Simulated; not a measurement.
# Vibrational modes of MgO₂

MgO₂, trigonal, space group R3̄m (No. 166). The arrows show how the atoms move in two of the vibrations at the zone centre; half a period later all arrows turn round. Modes computed with PBEsol by linear response (a plane-wave cutoff of 420 eV and 9 × 9 × 9 k-points).

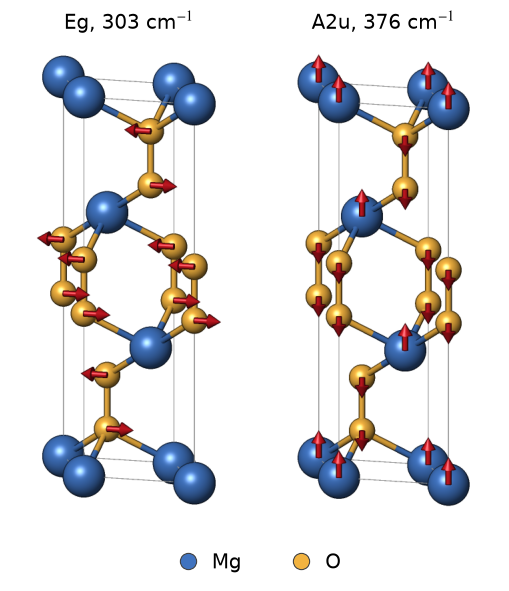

- The Eg mode at 303 cm⁻¹ is twofold, so the motion can also point elsewhere; in it the Mg atom stays at rest and the O atoms move. It absorbs no infrared light.
- The A2u mode at 376 cm⁻¹: Mg has 57 % of the kinetic energy.
- The electric field that a polar vibration sets up near the zone centre splits off a longitudinal mode at a higher frequency, which isn't drawn here.

Whether MgO₂ takes this structure at room conditions isn't tested here.

Cost of the run (DFPT phonons, PBEsol, MgO2, 3 atoms, k-mesh 9×9×9, cutoff 420 eV): 23 s of wall time on 4 threads of Arm Neoverse V2, shared host.
